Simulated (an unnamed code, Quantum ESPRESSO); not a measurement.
# Ag: phonons from Quantum ESPRESSO and the unnamed code

Ag, cubic, space group Fm3̄m (No. 225), a = 4.003 Å. All runs use LDA.

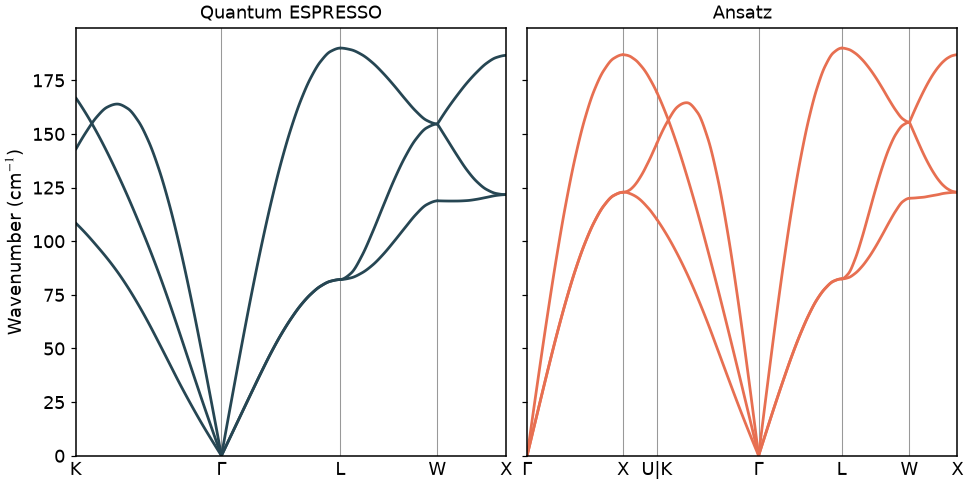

```
branch at L  Quantum ESPRESSO (cm⁻¹)  unnamed (cm⁻¹)
          1                     82.1           82.4
          2                     82.1           82.4
          3                      190            190
```

The largest difference at the labelled points that lie on all the meshes is 1.1 cm⁻¹, at X between Quantum ESPRESSO and the unnamed code: 0.6 % of the highest frequency. Besides the program, at least the smearing, the cutoffs, the k-point meshes and the mesh or supercell behind the force constants differ between the runs. At points that aren't on all the meshes interpolation adds differences of its own.

Values given without a source come from calculations.

Wall times in the study that this comes from, which may hold more runs than are used here (LDA, Ag, 1 atom), on shared hosts:

| program | run | k-mesh | cutoff | q-mesh | hardware | wall time |
| --- | --- | --- | --- | --- | --- | --- |
| unnamed code | DFPT phonons | 16×16×16 | 1061.2 eV | 4×4×4 | 4 threads of Intel Xeon Platinum 8488C (Sapphire Rapids) | 2.3 min |

Each time is that of one step. Some steps read the files of earlier runs, which need not all be listed here.

[This study's Quantum ESPRESSO runs used version 7.5.]
